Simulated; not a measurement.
## MgIn2O4 (Fd-3m): the dielectric response by several routes

How strongly does MgIn2O4 (Fd-3m) screen? Routes: perturbation theory, a sum over states and the RPA step of G0W0.

Program: an electronic-structure code. Level of theory: linear response on LDA, plane waves, PAW. Results are calculated unless marked as measured.

## (1) The structure

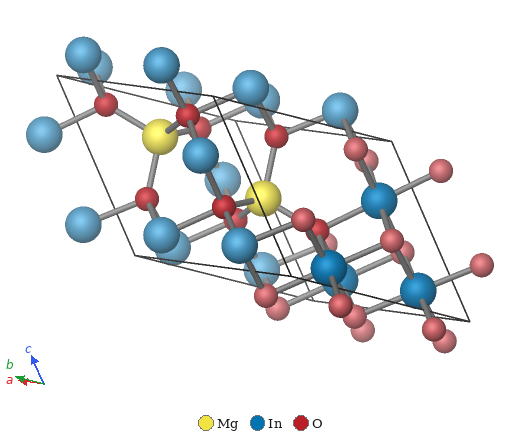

The starting structure, seen from a free direction (magnesium yellow, indium blue, oxygen red). Some periodic images of atoms are drawn too.

The cell and positions are those that the Materials Project relaxed with its own functionals (PBE, PBE+U or r2SCAN), kept fixed. The default PAW set here is soft_2. Its files were made with PBE.

## (2) Response to a homogeneous field

The response to a uniform field gives ε∞, a yardstick for the screening that GW builds on its mesh.

This step: dielectric response by perturbation theory, LDA, plane waves, PAW.

The input, input.yaml:

```yaml
crystal:
  lattice:
    - [0.0, 4.529841, 4.529841]
    - [4.529841, 0.0, 4.529841]
    - [4.529841, 4.529841, 0.0]
  atoms:
    - { symbol: Mg, position: [0.75, 0.75, 0.75] }
    - { symbol: Mg, position: [0.5, 0.5, 0.5] }
    - { symbol: In, position: [0.625, 0.125, 0.125] }
    - { symbol: In, position: [0.125, 0.125, 0.125] }
    - { symbol: In, position: [0.125, 0.625, 0.125] }
    - { symbol: In, position: [0.125, 0.125, 0.625] }
    - { symbol: O, position: [0.369122, 0.369122, 0.369122] }
    - { symbol: O, position: [0.357366, 0.880878, 0.880878] }
    - { symbol: O, position: [0.880878, 0.880878, 0.357366] }
    - { symbol: O, position: [0.880878, 0.357366, 0.880878] }
    - { symbol: O, position: [0.369122, 0.369122, 0.892634] }
    - { symbol: O, position: [0.369122, 0.892634, 0.369122] }
    - { symbol: O, position: [0.880878, 0.880878, 0.880878] }
    - { symbol: O, position: [0.892634, 0.369122, 0.369122] }
kpoints:
  mp_grid: { grid: [4, 4, 4] }
hamiltonian:
  xc: lda
scf:
  occupations: { method: fixed }
dielectric: {}
```

The run is started by

```
> dft run input.yaml --threads 3 --pin off --max-ram 92160MiB --backend cuda --events-out ev --progress --plain --runs-dir out --devices 1 --max-vram 13GiB
```

Numbers of over 12 decimals in the logs are rounded to 6 here.

The program printed:

```text
GPUs: using 1 of 1 available (devices: 1).
Engine: dft, x86_64-unknown-linux-gnu
Pseudopotentials: kind: paw
Pseudopotential: Mg, paw, valence charge 10, recommended cutoff 420 eV (normal), Mg.paw
Pseudopotential: In, paw, valence charge 13, recommended cutoff 420 eV (normal), In.paw
Pseudopotential: O, paw, valence charge 6, recommended cutoff 420 eV (normal), O.paw
Functional definition: SPW92
  exchange = slater_x
  correlation = pw_c
device memory: the entry about to start is reckoned to put 4.4 GiB on a device that reports 32.4 GiB free (of which the cap on the GPU budget leaves the run 13.0 GiB)
GPU FFT provider: cuFFT
GPU libraries: cuBLAS 13.8.2, cuFFT 12.4.0, cuSOLVER 12.3.4
Crystal: 14 atoms, lattice volume = 185.900 Å³
Basis set: ecut = 420 eV, 3695 PW (Γ), exchange–correlation on 96×96×96 points (8 copies of the dense FFT grid, shifted against one another)
Bands: 74, of which v1, the nominal top of the filled ones, is band 60 counted from 1 (59 counted from 0)
Symmetry: 48 space group operations
k-points: 13 of 64 (irreducible under 8 space group operations, time reversal used)
Non-local potential: Mg, projectors of the file, l = 0: 3, l = 1: 2, l = 2: 1
Non-local potential: In, projectors of the file, l = 0: 2, l = 1: 2, l = 2: 2, l = 3: 2
Non-local potential: O, projectors of the file, l = 0: 2, l = 1: 2, l = 2: 1
PAW form: soft (Blöchl's): semilocal exchange-correlation on the pseudo side does not see the compensation charge
PAW frozen core: Mg, regenerated for the run's functional, and the local potential with it (the file was generated under x = pbe(κ = 0.804, μ = 0.219515), c = pbe(β = 0.066725))
PAW frozen core: In, regenerated for the run's functional, and the local potential with it (the file was generated under x = pbe(κ = 0.804, μ = 0.219515), c = pbe(β = 0.066725))
PAW frozen core: O, regenerated for the run's functional, and the local potential with it (the file was generated under x = pbe(κ = 0.804, μ = 0.219515), c = pbe(β = 0.066725))
PAW one-centre angular grid: Mg, 110 points (default); XC on 64 Gauss nodes
PAW one-centre angular grid: In, 590 points (default); XC on 64 Gauss nodes
PAW one-centre angular grid: O, 110 points (default); XC on 64 Gauss nodes
Initial density: superposition of atomic densities (neutral atoms: chi_scale 0, normalization atom), corrected by the library's trained network
Initial wavefunctions: pseudopotential atomic-orbital guess
GPU buffer pool allocated for 110592 grid points (all kernels)
GPU transforms: local potential and band sums: pruned to the plane-wave sphere, on 45×45×45
Functional: x = slater, c = lda
SCF iter   1: F=—  HF=-30080.822967 eV  |F-HF|=—  |Δ(HF+E_count)|=         —  Δρ=1.92e-2  dr2=6.03e-1  ethr=1.77e-3  ⟨swp⟩=5.0  Hψ=3212  notcnv=0  defer=152
preconditioner: auto → Resta (q_TF=auto, 2.536 Å⁻¹)  ε∞=4.2  [insulator: Δε(μ)=1.501 eV  Ē_g=15.499 eV  n_scr=58 (ndim 8)  ℏωp=27.8 eV  f_vac=0.054  ε∞_Penn≈4.2]
SCF iter   2: F=—  HF=-30080.656292 eV  |F-HF|=—  |Δ(HF+E_count)|=   1.67e-1  Δρ=5.33e-3  dr2=2.07e-2  ethr=5.03e-4  ⟨swp⟩=2.0  Hψ=1410  notcnv=0  defer=154
SCF iter   3: F=—  HF=-30080.648719 eV  |F-HF|=—  |Δ(HF+E_count)|=   7.57e-3  Δρ=2.05e-3  dr2=5.02e-3  ethr=1.72e-5  ⟨swp⟩=2.0  Hψ=1500  notcnv=0  defer=154
SCF iter   4: F=—  HF=-30080.647434 eV  |F-HF|=—  |Δ(HF+E_count)|=   1.28e-3  Δρ=9.05e-4  dr2=1.00e-3  ethr=4.18e-6  ⟨swp⟩=1.8  Hψ=882  notcnv=0  defer=141
SCF iter   5: F=—  HF=-30080.647222 eV  |F-HF|=—  |Δ(HF+E_count)|=   2.13e-4  Δρ=1.69e-4  dr2=3.88e-5  ethr=8.35e-7  ⟨swp⟩=2.9  Hψ=1756  notcnv=0  defer=97
SCF iter   6: F=—  HF=-30080.646720 eV  |F-HF|=—  |Δ(HF+E_count)|=   5.02e-4  Δρ=2.25e-5  dr2=9.97e-7  ethr=3.23e-8  ⟨swp⟩=2.2  Hψ=1627  notcnv=0  defer=97
SCF iter   7: F=—  HF=-30080.647181 eV  |F-HF|=—  |Δ(HF+E_count)|=   4.61e-4  Δρ=1.99e-6  dr2=7.66e-9  ethr=8.31e-10  ⟨swp⟩=3.0  Hψ=1665  notcnv=0  defer=97
SCF iter   8: F=—  HF=-30080.647181 eV  |F-HF|=—  |Δ(HF+E_count)|=   1.10e-9  Δρ=5.49e-7  dr2=5.16e-10  ethr=6.39e-12  ⟨swp⟩=2.0  Hψ=1645  notcnv=0  defer=97
SCF iter   9: F=-30080.647181 eV  HF=-30080.647181 eV  |F-HF|=1.09e-11  |Δ(HF+E_count)|=  4.00e-11  Δρ=1.73e-7  dr2=5.04e-11  ethr=1.00e-12  ⟨swp⟩=10.6  Hψ=4215  notcnv=0
SCF 1 converged in 9 iterations: F = -30080.647181 eV  dr2 = 5.04e-11
  greatest PAW one-centre occupation: 1.000 electrons in one spin orbital (limit 2), on the Mg atom at site 1 (counted from 0), in its partial waves of l = 1
the response reads at least the filled bands of the reference SCF and the lowest empty band at each k-point, and that SCF's band table does not vouch for those bands. The notice of the band table in this run's record says why
device memory: the entry about to start is reckoned to put 1.3 GiB on a device that reports 29.3 GiB free (of which the cap on the GPU budget leaves the run 12.9 GiB)
NSCF: frozen V_eff on 1 k-points
device memory: the entry about to start is reckoned to put 0.1 GiB (of the 0.2 GiB reckoned in all, the device holds 0.1 GiB already) on a device that reports 29.3 GiB free (of which the cap on the GPU budget leaves the run 12.9 GiB)
device memory: the entry about to start is reckoned to put 2.5 GiB (of the 2.6 GiB reckoned in all, the device holds 0.1 GiB already) on a device that reports 29.3 GiB free (of which the cap on the GPU budget leaves the run 12.9 GiB)
DFPT response loops at Γ: preconditioner auto → Resta (q_TF=auto, 2.536 Å⁻¹)  ε∞=6.0 (no band partly filled); β = 1.00, the filter's whole step (`scf.mixing.beta` (0.50) is not read by the response loops at its default; to damp them type it under 1.00, their step now; it binds the ground state too); Broyden in place of MSR1
── the response to a field inside a basis, on 4×4×4 k-points: an SCF that follows is theirs, and a resumed run solves both again ──
device memory: the entry about to start is reckoned to put 0.5 GiB on a device that reports 38.2 GiB free (of which the cap on the GPU budget leaves the run 12.9 GiB)
GPU FFT provider: cuFFT
GPU libraries: cuBLAS 13.8.2, cuFFT 12.4.0, cuSOLVER 12.3.4
Bands: 61, of which v1, the nominal top of the filled ones, is band 60 counted from 1 (59 counted from 0)
k-points: 10 of 64 (irreducible under 12 space group operations)
Initial density: handed on by an earlier stage of this run
Initial wavefunctions: pseudopotential atomic-orbital guess (no wavefunctions were taken with the density)
GPU buffer pool allocated for 110592 grid points (all kernels)
GPU transforms: band sums: pruned to the plane-wave sphere, on 45×45×45
Eigensolver: Dense (10 Hₖ)
SCF iter   1: F=—  HF=-30079.363408 eV  |F-HF|=—  |Δ(HF+E_count)|=         —  Δρ=7.88e-4  dr2=4.45e-4  ethr=1.00e-1
preconditioner: auto → Resta (q_TF=auto, 2.536 Å⁻¹)  ε∞=6.6  [insulator: Δε(μ)=2.038 eV  Ē_g=11.774 eV  n_scr=58 (ndim 8)  ℏωp=27.8 eV  f_vac=0.049  ε∞_Penn≈6.6]
SCF iter   2: F=—  HF=-30079.363394 eV  |F-HF|=—  |Δ(HF+E_count)|=   1.43e-5  Δρ=4.15e-4  dr2=1.78e-4  ethr=3.71e-7
SCF iter   3: F=—  HF=-30079.363392 eV  |F-HF|=—  |Δ(HF+E_count)|=   2.28e-6  Δρ=1.43e-4  dr2=2.42e-5  ethr=1.48e-7
SCF iter   4: F=—  HF=-30079.363387 eV  |F-HF|=—  |Δ(HF+E_count)|=   4.36e-6  Δρ=3.88e-5  dr2=3.32e-6  ethr=2.02e-8
SCF iter   5: F=—  HF=-30079.363387 eV  |F-HF|=—  |Δ(HF+E_count)|=   2.42e-7  Δρ=1.17e-5  dr2=3.32e-7  ethr=2.77e-9
SCF iter   6: F=-30079.363387 eV  HF=-30079.363387 eV  |F-HF|=2.35e-9  |Δ(HF+E_count)|=   7.25e-8  Δρ=2.03e-6  dr2=1.29e-8  ethr=2.77e-10
SCF 1 converged in 6 iterations: F = -30079.363387 eV  dr2 = 1.29e-8
  greatest PAW one-centre occupation: 1.000 electrons in one spin orbital (limit 2), on the Mg atom at site 0 (counted from 0), in its partial waves of l = 1
device memory: the entry about to start is reckoned to put 0.1 GiB (of the 0.1 GiB reckoned in all, the device holds 0.1 GiB already) on a device that reports 36.1 GiB free (of which the cap on the GPU budget leaves the run 12.9 GiB)
device memory: the entry about to start is reckoned to put 2.9 GiB on a device that reports 36.0 GiB free (of which the cap on the GPU budget leaves the run 12.7 GiB)
DFPT response loops at Γ: preconditioner auto → Resta (q_TF=auto, 2.536 Å⁻¹)  ε∞=5.4 (no band partly filled); β = 1.00, the filter's whole step (`scf.mixing.beta` (0.50) is not read by the response loops at its default; to damp them type it under 1.00, their step now; it binds the ground state too); Broyden in place of MSR1
SCF converged after 9 iterations
Free energy (F): -30080.647181 eV
Harris-Foulkes:  -30080.647181 eV  (|F-HF|=1.09e-11)
Internal energy: -30080.647181 eV  (E = F + TS)
E sigma→0 (E₀):  -30080.647181 eV
Fermi energy:    6.729493 eV
--- Per-component energies (eV) ---
  E_band       = -781.098532
  E_kinetic    = 2522.843034
  E_local      = -10170.178904  (includes V_loc(G=0)·N_el)
  E_nonlocal   = 2086.672399
  E_hartree    = 3797.142745
  E_xc         = -1484.232591
  E_vxc        = -1217.069800  (∫ρ·V_xc dr)
  E_paw        = -17802.592842  (= ΣΔE_a)
  E_vpaw       = -1597.670719  (= ΣTr[D̂ρ^β])
  E_aug_tail   = 0.019655  (compensation charges beyond the density's cutoff)
  E_ewald      = -9032.535153
  E_core_change = 2.214476  (= ΣΔE_core)
  E_smearing   = -0.000000  (= −TS)
  E_closure    = 0.000000  (closes the sum)
  Σ components = -30080.647181   (vs F -30080.647181, Δ=0.00e0)
--- Band table (eV; the first three rows and the last of 13) ---
  k-point 0: bands = [... 56 lower, 6.6649, 6.7295, 6.7295, 6.7295, 8.4236, 11.9119, 11.9119, 11.9119, ... 10 higher]
  k-point 1: bands = [... 56 lower, 6.3196, 6.6013, 6.6798, 6.6798, 9.4333, 12.0938, 12.3333, 12.3333, ... 10 higher]
  k-point 2: bands = [... 56 lower, 6.1793, 6.4487, 6.6660, 6.6660, 10.7136, 11.3727, 12.8318, 12.8318, ... 10 higher]
  k-point 12: bands = [... 56 lower, 6.0682, 6.0682, 6.4885, 6.4885, 11.6375, 11.6375, 12.6101, 12.6101, ... 10 higher]
--- Dielectric response (ions clamped): 3 representative field directions + reference, inside a basis on a mesh of 64 k-points (Σ response iterations 18) ---
  ε∞ (high-frequency dielectric tensor):
        4.175471     0.000000    -0.000000
        0.000000     4.175471     0.000000
       -0.000000     0.000000     4.175471
  Born effective charges Z* (e; rows j = field, columns β = displacement):
    site 0:
         2.22086    0.00000    0.00000
         0.00000    2.22086   -0.00000
        -0.00000    0.00000    2.22086
    site 1:
         2.22086    0.00000    0.00000
         0.00000    2.22086   -0.00000
        -0.00000    0.00000    2.22086
    site 2:
         2.97336   -0.43562   -0.43562
        -0.43562    2.97336    0.43562
        -0.43562    0.43562    2.97336
    site 3:
         2.97336    0.43562    0.43562
         0.43562    2.97336    0.43562
         0.43562    0.43562    2.97336
    site 4:
         2.97336   -0.43562    0.43562
        -0.43562    2.97336   -0.43562
         0.43562   -0.43562    2.97336
    site 5:
         2.97336    0.43562   -0.43562
         0.43562    2.97336   -0.43562
        -0.43562   -0.43562    2.97336
    site 6:
        -2.04190   -0.02999   -0.02999
        -0.02999   -2.04190   -0.02999
        -0.02999   -0.02999   -2.04190
    site 7:
        -2.04190    0.02999    0.02999
         0.02999   -2.04190   -0.02999
         0.02999   -0.02999   -2.04190
    site 8:
        -2.04190   -0.02999    0.02999
        -0.02999   -2.04190    0.02999
         0.02999    0.02999   -2.04190
    site 9:
        -2.04190    0.02999   -0.02999
         0.02999   -2.04190    0.02999
        -0.02999    0.02999   -2.04190
    site 10:
        -2.04190   -0.02999    0.02999
        -0.02999   -2.04190    0.02999
         0.02999    0.02999   -2.04190
    site 11:
        -2.04190    0.02999   -0.02999
         0.02999   -2.04190    0.02999
        -0.02999    0.02999   -2.04190
    site 12:
        -2.04190   -0.02999   -0.02999
        -0.02999   -2.04190   -0.02999
        -0.02999   -0.02999   -2.04190
    site 13:
        -2.04190    0.02999    0.02999
         0.02999   -2.04190   -0.02999
         0.02999   -0.02999   -2.04190
  Z* charge neutrality: 3.376e-2 e pre-enforcement
  solved inside a basis spanned on kpoints, on 4×4×4 k-points, its susceptibility summed on 8×8×8: ε∞ is read to err by 3.4e-2, Z* by 2.1e-2 e (field_mesh: kpoints solves on kpoints); Z* is corrected for what the basis lacks
```

It took 44 s on 1 × NVIDIA H100 80GB HBM3 (shared by 6 runs) with 3 threads of AMD EPYC 7R13 (Zen 3), shared host; peak memory 1.9 GiB.

In the SCF lines HF is the Harris–Foulkes energy and dr2 the Hartree energy of the density residual, in eV; the loop may stop once dr2 is under the threshold and the program's other checks hold. Hψ counts applications of the Hamiltonian.

This step gave:

| Property | Result |
| --- | --- |
| stated error of ε∞ | 0.034 |

One over ε∞ averages 0.24, near the quarter of exact exchange in PBE0.

High-frequency dielectric tensor:

```
4.18 0.00 0.00
0.00 4.18 0.00
0.00 0.00 4.18
```

Born effective charge (e), principal values of the symmetric part by kind of site:

| atom | atoms with these values | low | middle | high | mean |
| --- | --- | --- | --- | --- | --- |
| Mg1 | 2 | 2.22 | 2.22 | 2.22 | 2.22 |
| In3 | 4 | 2.54 | 2.54 | 3.84 | 2.97 |
| O7 | 8 | -2.10 | -2.01 | -2.01 | -2.04 |

In full for Mg1:

```
2.22 0.00 0.00
0.00 2.22 0.00
0.00 0.00 2.22
```

## (3) Independent-particle spectrum

The independent-particle spectrum shows where the oscillator strength lies, before excitons and local fields.

This step: independent-particle optics on LDA, plane waves, PAW.

input.yaml: that of step 2 with these lines changed.

```diff
@@ -26,2 +26,4 @@
   occupations: { method: fixed }
-dielectric: {}
+  n_extra_bands: 127
+output:
+  optics: { e_range: [0, 25], de: 0.1, sigma: 0.2 }
```

The program printed:

```text
[...]
GPUs: using 1 of 1 available (devices: 1).
[...]
GPU FFT provider: cuFFT
GPU libraries: cuBLAS 13.8.2, cuFFT 12.4.0, cuSOLVER 12.3.4
Crystal: 14 atoms, lattice volume = 185.900 Å³
Basis set: ecut = 420 eV, 3695 PW (Γ)
Bands: 187, of which v1, the nominal top of the filled ones, is band 60 counted from 1 (59 counted from 0)
Symmetry: 48 space group operations
[...]
k-points: 8 of 64
[...]
GPU buffer pool allocated for 91125 grid points (all kernels)
[...]
SCF iter   1: F=—  HF=-30080.823069 eV  |F-HF|=—  |Δ(HF+E_count)|=         —  Δρ=1.92e-2  dr2=6.06e-1  ethr=1.77e-3  ⟨swp⟩=4.6  Hψ=5285  notcnv=0  defer=977
[...]
SCF iter   9: F=-30080.647178 eV  HF=-30080.647178 eV  |F-HF|=1.09e-11  |Δ(HF+E_count)|=  9.46e-11  Δρ=1.90e-8  dr2=6.63e-13  ethr=1.00e-12  ⟨swp⟩=13.4  Hψ=11600  notcnv=0
SCF 1 converged in 9 iterations: F = -30080.647178 eV  dr2 = 6.63e-13
[...]
Optics k sum: 0 of 8 k-points
Optics k sum: 1 of 8 k-points
[...]
Optics k sum: 8 of 8 k-points
[...]
SCF converged after 9 iterations
Free energy (F): -30080.647178 eV
[...]
Internal energy: -30080.647178 eV  (E = F + TS)
E sigma→0 (E₀):  -30080.647178 eV
Fermi energy:    6.729491 eV
[...]
--- Band table (eV; the first three rows and the last of 8) ---
  k-point 0: bands = [... 56 lower, 6.6649, 6.7295, 6.7295, 6.7295, 8.4236, 11.9119, 11.9119, 11.9119, ... 123 higher]
  k-point 1: bands = [... 56 lower, 6.3196, 6.6013, 6.6798, 6.6798, 9.4333, 12.0938, 12.3333, 12.3333, ... 123 higher]
  k-point 2: bands = [... 56 lower, 6.1793, 6.4487, 6.6660, 6.6660, 10.7136, 11.3727, 12.8318, 12.8318, ... 123 higher]
  k-point 7: bands = [... 56 lower, 6.0682, 6.0682, 6.4885, 6.4885, 11.6375, 11.6375, 12.6101, 12.6101, ... 123 higher]
```

Wall time 26 s (1 × NVIDIA H100 80GB HBM3 (shared by 6 runs) with 3 threads); peak memory 1.9 GiB.

This step gave:

```
ε∞ without local fields (xx, yy, zz)                                   : 4.465, 4.465, 4.465
electrons in the f-sum (xx, yy, zz)                                    : 80.82, 80.82, 80.82
bands in the explicit sum (the static value is completed to all bands) : 187
```

The sum gives ε∞ = 4.47 without local fields.

The ε₂, xx=yy=zz has structure finer than the step of the table below, so its rows give means over 1 eV, whole bins alone (the curve runs from 0 to 25 eV). Peaks (eV: height): 6.9: 5.30, 9.2: 4.21, 11.1: 2.93, 12.8: 4.32.

Independent particles, no local fields, Gaussian width 0.2 eV. ε₂, xx=yy=zz against photon energy; means over each step:

| photon energy (eV) | ε₂, xx=yy=zz |
| --- | --- |
| 1 | 9.6e-6 |
| 2 | 0.107 |
| 3 | 1.30 |
| 4 | 1.89 |
| 5 | 2.31 |
| 6 | 2.70 |
| 7 | 4.81 |
| 8 | 3.76 |
| 9 | 3.46 |
| 10 | 2.50 |
| 11 | 2.58 |
| 12 | 2.26 |
| 13 | 3.95 |
| 14 | 2.52 |
| 15 | 1.47 |
| 16 | 0.776 |
| 17 | 0.779 |
| 18 | 0.801 |
| 19 | 0.782 |
| 20 | 0.587 |
| 21 | 0.617 |
| 22 | 0.819 |
| 23 | 0.603 |
| 24 | 0.521 |

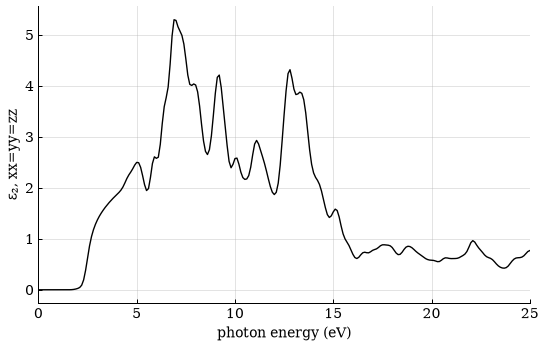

ε₂, xx=yy=zz, plotted against photon energy.

The loss function, xx=yy=zz has structure finer than the step of the table below, so its rows give means over 1 eV, whole bins alone (the curve runs from 0 to 25 eV). Peaks (eV: height): 16.2: 1.63, 19.5: 1.08, 23.2: 0.997.

Independent particles, no local fields, Gaussian width 0.2 eV. Table of loss function, xx=yy=zz by photon energy; means over each step:

| photon energy (eV) | loss function, xx=yy=zz |
| --- | --- |
| 1 | 0 |
| 2 | 0.00355 |
| 3 | 0.0433 |
| 4 | 0.0683 |
| 5 | 0.0926 |
| 6 | 0.0841 |
| 7 | 0.132 |
| 8 | 0.229 |
| 9 | 0.228 |
| 10 | 0.343 |
| 11 | 0.298 |
| 12 | 0.295 |
| 13 | 0.236 |
| 14 | 0.366 |
| 15 | 0.600 |
| 16 | 1.21 |
| 17 | 1.07 |
| 18 | 1.00 |
| 19 | 0.966 |
| 20 | 0.931 |
| 21 | 0.699 |
| 22 | 0.693 |
| 23 | 0.959 |
| 24 | 0.621 |

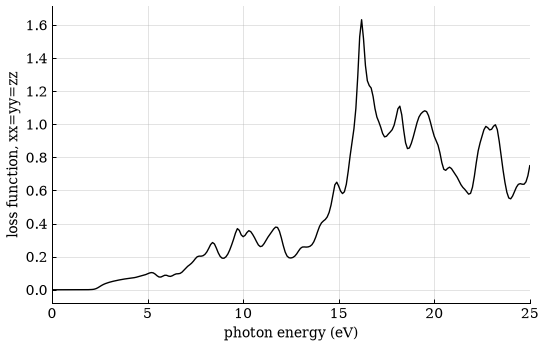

Loss function, xx=yy=zz, plotted against photon energy.

(Part 1 of 2 ends here.)

[Paths, hosts, dates, memory and timing lines, banners, echoed tables and standing remarks are left out of the program output.]

[Logs are printed without paths, hosts, clocks, repeated set-up lines and the standing remarks that a program may print on its own settings, such as how far it seeks lower states.]

[Runs of the session that timed out or met a known fault of the program may be left out.]

[Cells called generated may have been cut or substituted from an entry of the Crystallography Open Database or the Materials Project.]

[Hosts, paths, dates, database ids (printed as entryN), source tags and the programs' standing remarks are cut or masked in the printed files.]
